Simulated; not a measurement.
# Density of states of GeAs

GeAs, tetragonal, space group I4mm (No. 107), with a = 3.715 Å and c = 5.832 Å. An LDA calculation by the program (a plane-wave cutoff of 420 eV and 16 × 16 × 16 k-points); the density of states was taken on 20 × 20 × 20 k-points. Zero is the Fermi level.

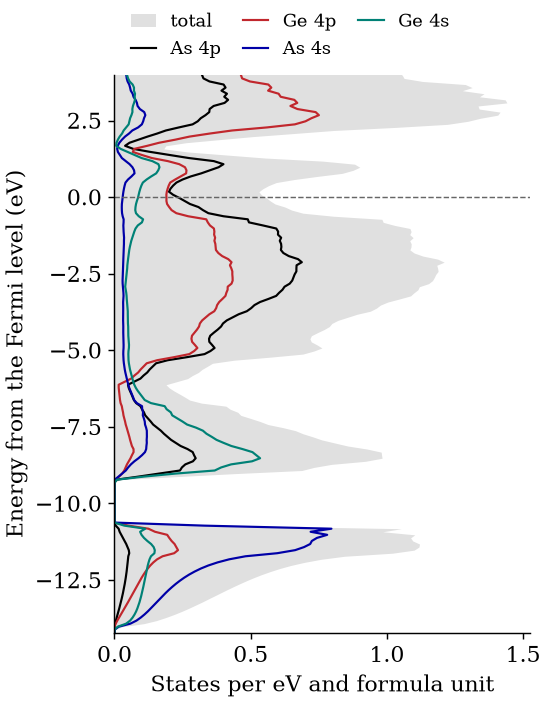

At the Fermi level lie 0.55 states per eV and formula unit, a mix of As 4p (43 %), Ge 4p (34 %) and Ge 4s (15 %). From the Fermi level filled states run without a break down to −9.1 eV; the lowest 1 eV of this range is a mix of Ge 4s (53 %) and As 4p (32 %). The highest peak of filled states in the plot, at about −2.1 eV, is a mix of As 4p (57 %) and Ge 4p (36 %).

Run time: 20 s on 4 threads of Arm Neoverse V2, shared host (SCF and DOS, LDA, GeAs, 2 atoms, k-mesh 16×16×16, cutoff 420 eV, dense mesh 20×20×20).
